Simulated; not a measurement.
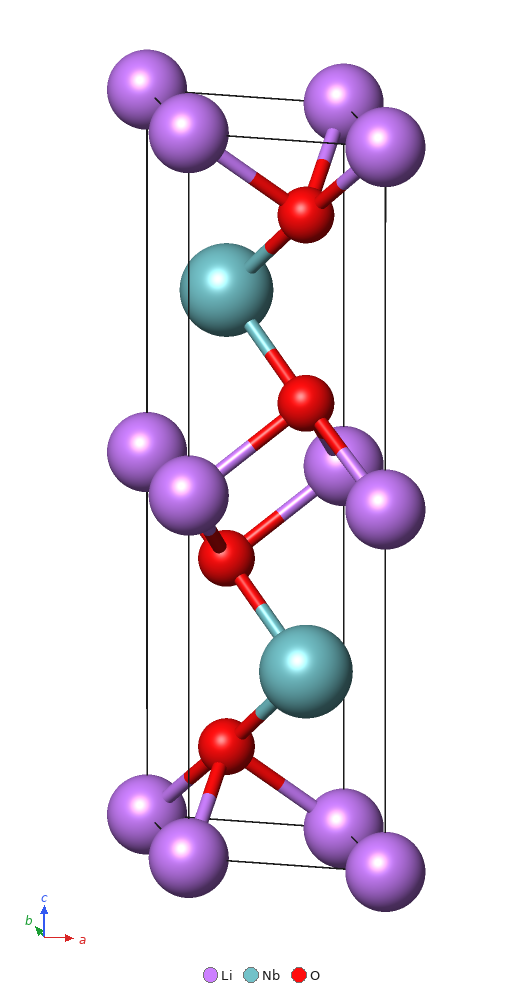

The image is a ball-and-stick drawing of a crystal, viewed slightly off an axis. The conventional unit cell is outlined; an atom on or near a face, edge or corner is repeated at each equivalent position.

The bonds drawn are Li–O up to 2.52 Å, Nb–Nb up to 3.02 Å, Nb–O up to 2.67 Å (cut-off distances).

### What is the chemical formula?

LiNbO2. The cell holds 2 Li, 2 Nb, 4 O, counting shared atoms by their share.

### What are the crystal system and the lattice centring?

Primitive hexagonal.

### How do the bonded atoms link up through the crystal?

With all bonds counted the structure is a three-dimensional framework. Leaving out the bonds to Li, what remains is NbO2 layers parallel to (001).

Starting structure: a structure as deposited in the Crystallography Open Database. The cell was then strained or its atoms displaced on purpose. The atoms were relaxed in a fixed cell with the program, DFT, PBE, plane-wave PAW, scalar-relativistic, frozen cores.

At this level of theory the cell isn't at rest (compressed, at 12 GPa), so its distances can differ from those at equilibrium, the more so the softer the solid.

Time and hardware: the run behind this (8 atoms in its input) needed 75 s of wall time on one thread of Intel Xeon at 2.5 GHz (Skylake/Cascade Lake), with a peak memory of 0.51 GiB. The command was `dft run input.yaml --threads 1 --pin off --max-ram 3072MiB --backend cpu --events-out ev --progress --plain --runs-dir out`. The host was shared, and the program was a development build.
